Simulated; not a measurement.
# Geometry relaxation of Ti6CO13 (part 1 of 3)

- system: Ti6CO13 (slab, 20 atoms in the cell)
- method: DFT PBE+D3(BJ), scalar-relativistic, plane waves, PAW, no spin polarisation

The structure derives from an entry of the Crystallography Open Database. The input holds or restrains some coordinates. Forces given for the steps count only the free coordinates.

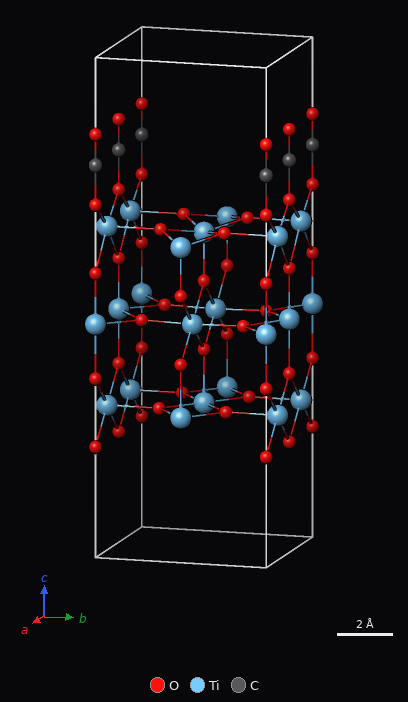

*The starting structure (ball-and-stick view of the 2 × 1 repeat of the cell, with the vacuum cut short, seen slightly off an axis). An atom can appear more than once, as a periodic image.*

**Input file**
```yaml
crystal:
  lattice:
    - [2.9542647275, 0.0, 0.0]
    - [0.0, 6.5169289241, 0.0]
    - [0.0, 0.0, 29.2166474789]
  atoms:
    - { symbol: O, position: [0.0, 0.0, 0.2909300257] }
    - { symbol: Ti, position: [0.0, 0.5, 0.334564713] }
    - { symbol: Ti, position: [0.5, 0.0, 0.334564713] }
    - { symbol: O, position: [0.5, 0.304377293, 0.334564713] }
    - { symbol: O, position: [0.5, 0.695622707, 0.334564713] }
    - { symbol: O, position: [0.0, 0.0, 0.3781994003] }
    - { symbol: O, position: [0.0, 0.5, 0.4024576903] }
    - { symbol: Ti, position: [0.0, 0.0, 0.4477062316] }
    - { symbol: Ti, position: [0.5, 0.5, 0.4444211621] }
    - { symbol: O, position: [0.5, 0.7978692215, 0.4458256082] }
    - { symbol: O, position: [0.5, 0.2021307785, 0.4458256082] }
    - { symbol: O, position: [0.0, 0.5, 0.489906596] }
    - { symbol: O, position: [0.0, 0.0, 0.5126323884] }
    - { symbol: Ti, position: [0.0, 0.5, 0.5523581577] }
    - { symbol: Ti, position: [0.5, 0.0, 0.5631339482] }
    - { symbol: O, position: [0.5, 0.3134592334, 0.5632168094] }
    - { symbol: O, position: [0.5, 0.6865407666, 0.5632168094] }
    - { symbol: O, position: [0.0, 0.0, 0.6001634527] }
    - { symbol: C, position: [0.0, 0.0, 0.6508195042] }
    - { symbol: O, position: [0.0, 0.0, 0.6901806253] }
basis:
  ecutwfc: 420
kpoints:
  mp_grid: { grid: [9, 4, 1] }
hamiltonian:
  xc: pbe
  dispersion: d3bj
scf:
  occupations: { method: gaussian, width: 0.05 }
output:
  forces: true
  eigenvalues: true
  write_density: true
  write_potential: true
  elf: true
  volumetric_format: npy
relax:
  adjacent_minimum: "off"
  f_tol: 0.03
  max_steps: 70
  constraints: [{ sites: [0, 1, 2, 3, 4, 5, 6] }]
efield:
  axis: 3
  dipole_correction: true
```

Launched with:
```bash
dft run input.yaml --threads 4 --pin off --max-ram 10240MiB --backend cpu --events-out ev --progress --plain --runs-dir out
```

**Output**
```
Engine: dft, x86_64-unknown-linux-gnu
Pseudopotentials: kind: paw
Pseudopotential: O, paw, valence charge 6, recommended cutoff 420 eV (normal), O.paw
Pseudopotential: Ti, paw, valence charge 12, recommended cutoff 420 eV (normal), Ti.paw
Pseudopotential: C, paw, valence charge 4, recommended cutoff 420 eV (normal), C.paw
Functional definition: PBE
  parameter kappa = 0.804
  parameter beta = 0.06672455060314922
  exchange = pbe_x(kappa = kappa, mu = beta*pi^2/3)
  correlation = pbe_c(beta = beta)
Crystal: 20 atoms, lattice volume = 562.500 Å³
Basis set: ecut = 420 eV, 10873 PW (Γ), exchange–correlation on 40×90×400 points (8 copies of the dense FFT grid, shifted against one another)
Bands: 97, of which v1, the nominal top of the filled ones, is band 77 counted from 1 (76 counted from 0)
Symmetry: 4 space group operations
Space group: Pmm2 (ITA 25), of the structure as read, at distance tolerance 8.3e-5 Å
k-points: 15 of 36
Non-local potential: O, projectors of the file, l = 0: 2, l = 1: 2, l = 2: 1
Non-local potential: Ti, projectors of the file, l = 0: 3, l = 1: 2, l = 2: 3, l = 3: 1
Non-local potential: C, projectors of the file, l = 0: 2, l = 1: 2, l = 2: 1
PAW form: soft (Blöchl's): semilocal exchange-correlation on the pseudo side does not see the compensation charge
PAW one-centre angular grid: O, 110 points (default); XC on 64 Gauss nodes
PAW one-centre angular grid: Ti, 590 points (default); XC on 64 Gauss nodes
PAW one-centre angular grid: C, 110 points (default); XC on 64 Gauss nodes
Initial density: superposition of atomic densities (neutral atoms: chi_scale 0, normalization atom), corrected by the library's trained network
Initial wavefunctions: pseudopotential atomic-orbital guess
Functional: x = pbe(κ = 0.804, μ = 0.2195149727645171), c = pbe(β = 0.06672455060314922)
SCF iter   1: F=—  HF=-22645.870998 eV  |F-HF|=—  |Δ(HF+E_count)|=         —  Δρ=1.00e-2  dr2=1.41e0  ethr=1.77e-3  p=0.228 e·Å  D=7.35e-2 V/Å  ΔV_dip=-2.15 eV  dr2_dipole=4.53e-2  V_vac-E_F(+/−)=3.57/5.72 eV  ⟨swp⟩=6.9  Hψ=6357  notcnv=0  defer=8
efield: sawtooth ramp at fractional position 0.9406 (placed from the atoms, in the widest stretch of the axis that holds none; the zero of the levels goes with the place), width 0.1000; the density the first Hamiltonian is built on has a dipole p = 0.228 e·Å; the dipole correction subtracts the counter field D = 7.35e-2 V/Å, which shifts the + side's vacuum level by -2.15 eV against the − side's; the planar-averaged density in the ramp window peaks in size at 5.6e-6 e/Å³
preconditioner: auto → LDOS  [insulator: Δε(μ)=0.075 eV  Ē_g=9.528 eV  σ=0.050 eV  W_gap=0.59  n_scr=86 (ndim 8)  ℏωp=16.0 eV  f_vac=0.600  D(μ)=6.88/eV (n_scr^D=34)  ε∞_Penn≈3.8  β→1.0]
SCF iter   2: F=—  HF=-22646.091797 eV  |F-HF|=—  |Δ(HF+E_count)|=   2.21e-1  Δρ=1.71e-2  dr2=3.52e0  ethr=9.13e-4  p=0.304 e·Å  D=9.77e-2 V/Å  ΔV_dip=-2.85 eV  dr2_dipole=9.32e-3  V_vac-E_F(+/−)=3.71/6.56 eV  ⟨swp⟩=2.1  Hψ=2436  notcnv=0  defer=160  recentre
SCF iter   3: F=—  HF=-22645.840264 eV  |F-HF|=—  |Δ(HF+E_count)|=   2.52e-1  Δρ=8.42e-3  dr2=1.08e0  ethr=9.13e-4  p=0.223 e·Å  D=7.19e-2 V/Å  ΔV_dip=-2.10 eV  dr2_dipole=3.86e-2  V_vac-E_F(+/−)=3.60/5.70 eV  ⟨swp⟩=2.3  Hψ=2422  notcnv=0  defer=86
SCF iter   4: F=—  HF=-22645.762684 eV  |F-HF|=—  |Δ(HF+E_count)|=   7.76e-2  Δρ=2.62e-3  dr2=1.15e-1  ethr=7.00e-4  p=0.234 e·Å  D=7.51e-2 V/Å  ΔV_dip=-2.20 eV  dr2_dipole=1.50e-3  V_vac-E_F(+/−)=3.67/5.86 eV  ⟨swp⟩=1.9  Hψ=1824  notcnv=0  defer=135
SCF iter   5: F=—  HF=-22645.757750 eV  |F-HF|=—  |Δ(HF+E_count)|=   4.93e-3  Δρ=1.66e-3  dr2=3.94e-2  ethr=7.44e-5  p=0.236 e·Å  D=7.59e-2 V/Å  ΔV_dip=-2.22 eV  dr2_dipole=1.76e-4  V_vac-E_F(+/−)=3.70/5.92 eV  ⟨swp⟩=2.0  Hψ=1689  notcnv=0  defer=152
SCF iter   6: F=—  HF=-22645.758122 eV  |F-HF|=—  |Δ(HF+E_count)|=   3.72e-4  Δρ=1.29e-3  dr2=1.88e-2  ethr=2.56e-5  p=0.238 e·Å  D=7.65e-2 V/Å  ΔV_dip=-2.23 eV  dr2_dipole=7.43e-6  V_vac-E_F(+/−)=3.72/5.95 eV  ⟨swp⟩=2.0  Hψ=1741  notcnv=0  defer=152
SCF iter   7: F=—  HF=-22645.756722 eV  |F-HF|=—  |Δ(HF+E_count)|=   1.40e-3  Δρ=6.02e-4  dr2=5.09e-3  ethr=1.22e-5  p=0.235 e·Å  D=7.57e-2 V/Å  ΔV_dip=-2.21 eV  dr2_dipole=3.35e-4  V_vac-E_F(+/−)=3.73/5.95 eV  ⟨swp⟩=2.0  Hψ=2047  notcnv=0  defer=152
SCF iter   8: F=—  HF=-22645.756764 eV  |F-HF|=—  |Δ(HF+E_count)|=   4.14e-5  Δρ=3.25e-4  dr2=1.25e-3  ethr=3.31e-6  p=0.234 e·Å  D=7.52e-2 V/Å  ΔV_dip=-2.20 eV  dr2_dipole=2.20e-4  V_vac-E_F(+/−)=3.74/5.94 eV  ⟨swp⟩=2.1  Hψ=1816  notcnv=0  defer=149
SCF iter   9: F=—  HF=-22645.756828 eV  |F-HF|=—  |Δ(HF+E_count)|=   6.39e-5  Δρ=1.74e-4  dr2=2.99e-4  ethr=8.13e-7  p=0.234 e·Å  D=7.54e-2 V/Å  ΔV_dip=-2.20 eV  dr2_dipole=1.55e-5  V_vac-E_F(+/−)=3.74/5.94 eV  ⟨swp⟩=2.0  Hψ=1464  notcnv=0  defer=149
SCF iter  10: F=—  HF=-22645.756833 eV  |F-HF|=—  |Δ(HF+E_count)|=   4.82e-6  Δρ=7.57e-5  dr2=5.42e-5  ethr=1.94e-7  p=0.235 e·Å  D=7.55e-2 V/Å  ΔV_dip=-2.21 eV  dr2_dipole=4.44e-6  V_vac-E_F(+/−)=3.74/5.94 eV  ⟨swp⟩=2.0  Hψ=1653  notcnv=0  defer=149
SCF iter  11: F=-22645.756865 eV  HF=-22645.756858 eV  |F-HF|=6.89e-6  |Δ(HF+E_count)|=   2.50e-5  Δρ=4.03e-5  dr2=1.48e-5  ethr=1.46e-8  p=0.235 e·Å  D=7.56e-2 V/Å  ΔV_dip=-2.21 eV  dr2_dipole=6.52e-8  V_vac-E_F(+/−)=3.73/5.94 eV  ⟨swp⟩=21.0  Hψ=14966  notcnv=0
SCF 1 converged in 11 iterations: F = -22645.756865 eV  dr2 = 1.48e-5
  greatest PAW one-centre occupation: 0.999 electrons in one spin orbital (limit 2), on the Ti atom at site 7 (counted from 0), in its partial waves of l = 0
relax step   1: F+E_penalty+E_count = -22645.75686451 eV  Δ(F+E_penalty+E_count) = +0.000e0 eV  max|allowed force component| = 6.393e0 eV/Å  Δτ_max = 0.0000 Å  (11 SCF iters, dr2 threshold 2.25e-5 eV, accepted)
Initial density: handed on by an earlier stage of this run
Initial wavefunctions: those handed on with the density
iter 1 solved again at ethr=4.39e-4 eV; its pass at ethr=3.10e-3 eV (dr2=6.76e-1 eV) is discarded
SCF iter   1: F=—  HF=-22646.741482 eV  |F-HF|=—  |Δ(HF+E_count)|=         —  Δρ=1.11e-2  dr2=6.84e-1  ethr=4.39e-4  p=0.235 e·Å  D=7.56e-2 V/Å  ΔV_dip=-2.21 eV  dr2_dipole=9.62e-2  V_vac-E_F(+/−)=3.72/5.93 eV  ⟨swp⟩=1.4  Hψ=5110  notcnv=0  defer=54
efield: sawtooth ramp at fractional position 0.9406 (handed on by an earlier solve), width 0.1000; the density the first Hamiltonian is built on has a dipole p = 0.235 e·Å; the dipole correction subtracts the counter field D = 7.56e-2 V/Å, which shifts the + side's vacuum level by -2.21 eV against the − side's; the planar-averaged density in the ramp window peaks in size at 1.8e-6 e/Å³
preconditioner: auto → LDOS  [insulator: Δε(μ)=0.075 eV  Ē_g=9.815 eV  σ=0.050 eV  W_gap=0.71  n_scr=86 (ndim 8)  ℏωp=16.1 eV  f_vac=0.597  D(μ)=5.94/eV (n_scr^D=30)  ε∞_Penn≈3.7  β→1.0]
SCF iter   2: F=—  HF=-22647.166693 eV  |F-HF|=—  |Δ(HF+E_count)|=   4.25e-1  Δρ=1.90e-2  dr2=6.07e0  ethr=4.39e-4  p=0.113 e·Å  D=3.64e-2 V/Å  ΔV_dip=-1.06 eV  dr2_dipole=1.18e0  V_vac-E_F(+/−)=4.71/5.77 eV  ⟨swp⟩=3.5  Hψ=4346  notcnv=0  defer=159  recentre
SCF iter   3: F=—  HF=-22646.744811 eV  |F-HF|=—  |Δ(HF+E_count)|=   4.22e-1  Δρ=1.25e-2  dr2=5.39e0  ethr=4.39e-4  p=0.252 e·Å  D=8.12e-2 V/Å  ΔV_dip=-2.37 eV  dr2_dipole=1.57e0  V_vac-E_F(+/−)=3.64/6.01 eV  ⟨swp⟩=3.3  Hψ=3116  notcnv=0  defer=125
SCF iter   4: F=—  HF=-22646.637728 eV  |F-HF|=—  |Δ(HF+E_count)|=   1.07e-1  Δρ=7.11e-3  dr2=1.51e0  ethr=4.39e-4  p=0.191 e·Å  D=6.16e-2 V/Å  ΔV_dip=-1.80 eV  dr2_dipole=4.57e-1  V_vac-E_F(+/−)=4.00/5.80 eV  ⟨swp⟩=2.2  Hψ=1805  notcnv=0  defer=155
SCF iter   5: F=—  HF=-22646.615864 eV  |F-HF|=—  |Δ(HF+E_count)|=   2.19e-2  Δρ=2.64e-3  dr2=1.11e-1  ethr=4.39e-4  p=0.205 e·Å  D=6.58e-2 V/Å  ΔV_dip=-1.92 eV  dr2_dipole=2.85e-2  V_vac-E_F(+/−)=3.92/5.85 eV  ⟨swp⟩=1.5  Hψ=1281  notcnv=0  defer=155
SCF iter   6: F=—  HF=-22646.613812 eV  |F-HF|=—  |Δ(HF+E_count)|=   2.05e-3  Δρ=1.41e-3  dr2=1.14e-2  ethr=7.18e-5  p=0.207 e·Å  D=6.66e-2 V/Å  ΔV_dip=-1.95 eV  dr2_dipole=4.00e-4  V_vac-E_F(+/−)=3.88/5.82 eV  ⟨swp⟩=2.0  Hψ=1341  notcnv=0  defer=169
SCF iter   7: F=—  HF=-22646.612938 eV  |F-HF|=—  |Δ(HF+E_count)|=   8.74e-4  Δρ=1.10e-3  dr2=9.09e-3  ethr=7.40e-6  p=0.213 e·Å  D=6.86e-2 V/Å  ΔV_dip=-2.00 eV  dr2_dipole=2.31e-5  V_vac-E_F(+/−)=3.86/5.86 eV  ⟨swp⟩=2.4  Hψ=2236  notcnv=0  defer=167
SCF iter   8: F=—  HF=-22646.612261 eV  |F-HF|=—  |Δ(HF+E_count)|=   6.77e-4  Δρ=4.74e-4  dr2=2.12e-3  ethr=5.90e-6  p=0.212 e·Å  D=6.83e-2 V/Å  ΔV_dip=-2.00 eV  dr2_dipole=1.14e-4  V_vac-E_F(+/−)=3.85/5.85 eV  ⟨swp⟩=2.1  Hψ=1619  notcnv=0  defer=155
SCF iter   9: F=—  HF=-22646.612328 eV  |F-HF|=—  |Δ(HF+E_count)|=   6.77e-5  Δρ=2.69e-4  dr2=5.20e-4  ethr=1.37e-6  p=0.213 e·Å  D=6.84e-2 V/Å  ΔV_dip=-2.00 eV  dr2_dipole=9.50e-6  V_vac-E_F(+/−)=3.84/5.84 eV  ⟨swp⟩=2.0  Hψ=1626  notcnv=0  defer=155
SCF iter  10: F=—  HF=-22646.612374 eV  |F-HF|=—  |Δ(HF+E_count)|=   4.56e-5  Δρ=1.80e-4  dr2=3.36e-4  ethr=3.37e-7  p=0.213 e·Å  D=6.85e-2 V/Å  ΔV_dip=-2.00 eV  dr2_dipole=5.66e-5  V_vac-E_F(+/−)=3.84/5.84 eV  ⟨swp⟩=2.0  Hψ=1921  notcnv=0  defer=155
SCF iter  11: F=-22646.612407 eV  HF=-22646.612407 eV  |F-HF|=2.05e-7  |Δ(HF+E_count)|=   3.34e-5  Δρ=7.21e-5  dr2=3.16e-5  ethr=6.49e-8  p=0.213 e·Å  D=6.87e-2 V/Å  ΔV_dip=-2.01 eV  dr2_dipole=1.01e-6  V_vac-E_F(+/−)=3.83/5.84 eV  ⟨swp⟩=20.0  Hψ=14055  notcnv=0
SCF 2 converged in 11 iterations: F = -22646.612407 eV  dr2 = 3.16e-5
relax step   2: F+E_penalty+E_count = -22646.61240749 eV  Δ(F+E_penalty+E_count) = -8.555e-1 eV  max|allowed force component| = 3.812e0 eV/Å  Δτ_max = 0.1123 Å  (11 SCF iters, dr2 threshold 1.00e-4 eV, accepted)
[... from here on the SCF iterations and repeated set-up lines of each step are left out, up to the last step ...]
SCF 3 converged in 13 iterations: F = -22646.960812 eV  dr2 = 6.02e-5
relax step   3: F+E_penalty+E_count = -22646.96081162 eV  Δ(F+E_penalty+E_count) = -3.484e-1 eV  max|allowed force component| = 2.142e0 eV/Å  Δτ_max = 0.1947 Å  (13 SCF iters, dr2 threshold 1.00e-4 eV, accepted)
SCF 4 converged in 15 iterations: F = -22647.250164 eV  dr2 = 6.22e-5
relax step   4: F+E_penalty+E_count = -22647.25016360 eV  Δ(F+E_penalty+E_count) = -2.894e-1 eV  max|allowed force component| = 3.726e0 eV/Å  Δτ_max = 0.2000 Å  (15 SCF iters, dr2 threshold 1.00e-4 eV, accepted)
SCF 5 converged in 16 iterations: F = -22647.891734 eV  dr2 = 2.52e-5
relax step   5: F+E_penalty+E_count = -22647.89173442 eV  Δ(F+E_penalty+E_count) = -6.416e-1 eV  max|allowed force component| = 2.970e0 eV/Å  Δτ_max = 0.1948 Å  (16 SCF iters, dr2 threshold 1.00e-4 eV, accepted)
SCF 6 converged in 8 iterations: F = -22648.548057 eV  dr2 = 2.43e-5
relax step   6: F+E_penalty+E_count = -22648.54805668 eV  Δ(F+E_penalty+E_count) = -6.563e-1 eV  max|allowed force component| = 2.824e0 eV/Å  Δτ_max = 0.1949 Å  (8 SCF iters, dr2 threshold 1.00e-4 eV, accepted)
SCF 7 converged in 8 iterations: F = -22649.261912 eV  dr2 = 2.50e-5
relax step   7: F+E_penalty+E_count = -22649.26191212 eV  Δ(F+E_penalty+E_count) = -7.139e-1 eV  max|allowed force component| = 1.414e0 eV/Å  Δτ_max = 0.2000 Å  (8 SCF iters, dr2 threshold 1.00e-4 eV, accepted)
SCF 8 converged in 7 iterations: F = -22649.411309 eV  dr2 = 6.26e-5
relax step   8: F+E_penalty+E_count = -22649.41130931 eV  Δ(F+E_penalty+E_count) = -1.494e-1 eV  max|allowed force component| = 5.316e-1 eV/Å  Δτ_max = 0.2000 Å  (7 SCF iters, dr2 threshold 1.00e-4 eV, accepted)
SCF 9 converged in 7 iterations: F = -22649.481939 eV  dr2 = 2.55e-5
relax step   9: F+E_penalty+E_count = -22649.48193917 eV  Δ(F+E_penalty+E_count) = -7.063e-2 eV  max|allowed force component| = 4.434e-1 eV/Å  Δτ_max = 0.1854 Å  (7 SCF iters, dr2 threshold 4.00e-5 eV, accepted)
SCF 10 converged in 7 iterations: F = -22649.499103 eV  dr2 = 2.04e-6
relax step  10: F+E_penalty+E_count = -22649.49910268 eV  Δ(F+E_penalty+E_count) = -1.716e-2 eV  max|allowed force component| = 3.938e-1 eV/Å  Δτ_max = 0.0818 Å  (7 SCF iters, dr2 threshold 2.78e-5 eV, accepted)
SCF 11 converged in 7 iterations: F = -22649.526892 eV  dr2 = 5.61e-5
relax step  11: F+E_penalty+E_count = -22649.52689177 eV  Δ(F+E_penalty+E_count) = -2.779e-2 eV  max|allowed force component| = 1.754e-1 eV/Å  Δτ_max = 0.2000 Å  (7 SCF iters, dr2 threshold 1.00e-4 eV, accepted)
SCF 12 converged in 8 iterations: F = -22649.534758 eV  dr2 = 1.21e-6
relax step  12: F+E_penalty+E_count = -22649.53475833 eV  Δ(F+E_penalty+E_count) = -7.867e-3 eV  max|allowed force component| = 1.541e-1 eV/Å  Δτ_max = 0.1398 Å  (8 SCF iters, dr2 threshold 6.11e-6 eV, accepted)
SCF 13 converged in 8 iterations: F = -22649.536700 eV  dr2 = 5.47e-7
relax step  13: F+E_penalty+E_count = -22649.53669963 eV  Δ(F+E_penalty+E_count) = -1.941e-3 eV  max|allowed force component| = 1.507e-1 eV/Å  Δτ_max = 0.1019 Å  (8 SCF iters, dr2 threshold 4.71e-6 eV, accepted)
SCF 14 converged in 5 iterations: F = -22649.536652 eV  dr2 = 1.17e-5
relax step  14: F+E_penalty+E_count = -22649.53665203 eV  Δ(F+E_penalty+E_count) = +4.761e-5 eV  max|allowed force component| = 2.250e-1 eV/Å  Δτ_max = 0.0214 Å  (5 SCF iters, dr2 threshold 1.75e-5 eV, rejected (line search))
SCF 15 converged in 8 iterations: F = -22649.536700 eV  dr2 = 4.32e-8
relax step  15: F+E_penalty+E_count = -22649.53669974 eV  Δ(F+E_penalty+E_count) = -1.093e-7 eV  max|allowed force component| = 1.501e-1 eV/Å  Δτ_max = 0.0000 Å  (8 SCF iters, accepted)
SCF 16 converged in 5 iterations: F = -22649.536649 eV  dr2 = 1.05e-5
relax step  16: F+E_penalty+E_count = -22649.53664883 eV  Δ(F+E_penalty+E_count) = +5.092e-5 eV  max|allowed force component| = 2.244e-1 eV/Å  Δτ_max = 0.0201 Å  (5 SCF iters, dr2 threshold 2.16e-5 eV, rejected (line search))
SCF 17 converged in 8 iterations: F = -22649.536914 eV  dr2 = 2.14e-8
relax step  17: F+E_penalty+E_count = -22649.53691376 eV  Δ(F+E_penalty+E_count) = -2.140e-4 eV  max|allowed force component| = 4.236e-3 eV/Å  Δτ_max = 0.0096 Å  (8 SCF iters, accepted)
```

Timing: a run of the PBE+D3(BJ) relaxation behind this (20 atoms in its input) needed 11 min (wall time) on 4 threads of Arm Neoverse V1, with a peak memory of 1.7 GiB. The host was shared, and the program was a development build.
